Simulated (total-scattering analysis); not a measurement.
# Structure factor of liquid Fe₄₇Ni₃₆Cr₁₆

400 atoms of liquid Fe₄₇Ni₃₆Cr₁₆ at 1460 K were simulated by classical molecular dynamics, 2NN MEAM potential (Wang, Kwon, Kim and Lee, npj Comput. Mater. 9, 60 (2023)). The density is 7.30 g/cm³. All curves are averages over 8.4 ps. How it was made: 400 atoms placed at random at 7.19 g/cm³, melted at 2940 K for 8 ps, cooled at 100 K/ps. Whether it lies above its melting point isn't tested.

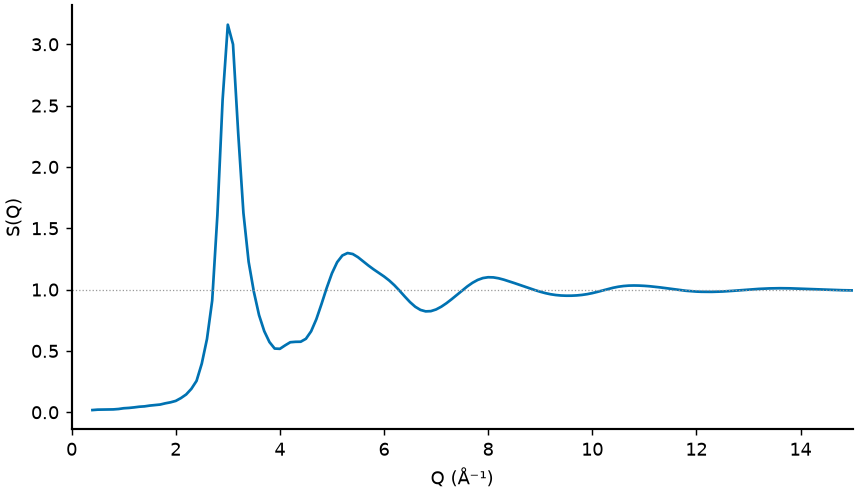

S(Q) has its highest peak at Q = 3.03 Å⁻¹, where it reaches about 3.2. The neutron curve nearly falls on the X-ray one that is drawn, although some pairs have other weights for each. The nearest neighbours lie 2.48 Å apart, so the product of peak position and distance is 7.5. For close-packed liquid metals it lies between 7.3 and 7.8. Further peaks follow at 5.3 and 8.0 Å⁻¹, lower and lower as S(Q) settles to 1.

Cost of the run (LAMMPS, dynamics of 37787 steps in all, Cr65Fe189Ni146, 400 atoms): 4.3 min of wall time on 1 thread of Arm Neoverse V1, shared host.
